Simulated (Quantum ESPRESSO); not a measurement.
# Atoms in TaSi₂

TaSi₂ in the hexagonal space group P6₄22, a = 4.709 Å and c = 6.516 Å. Cell and atoms were relaxed with PBEsol with D3(BJ) dispersion in Quantum ESPRESSO.

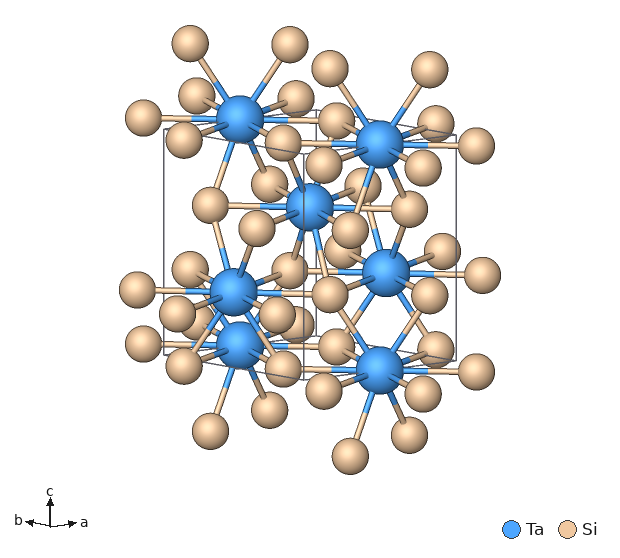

The frame is the conventional cell. Atoms beyond the cell are drawn where they complete the neighbours of those inside.

Around each Ta lie ten Si, four at 2.58 Å and six at 2.69–2.78 Å. Each Si is bound to five Ta. Taken together, the bonds run through the whole crystal in three dimensions.

The conventional cell holds 3 formula units in 125.2 Å³, which makes a density of 9.44 g/cm³.

Run time: 3.2 min on 4 MPI ranks of Arm Neoverse V2, shared host (Quantum ESPRESSO's pw.x, cell relaxation, PBEsol+D3(BJ), TaSi2, 9 atoms, k-mesh 6×6×4, cutoff 612.3 eV).

[This study's Quantum ESPRESSO runs used version 7.5.]
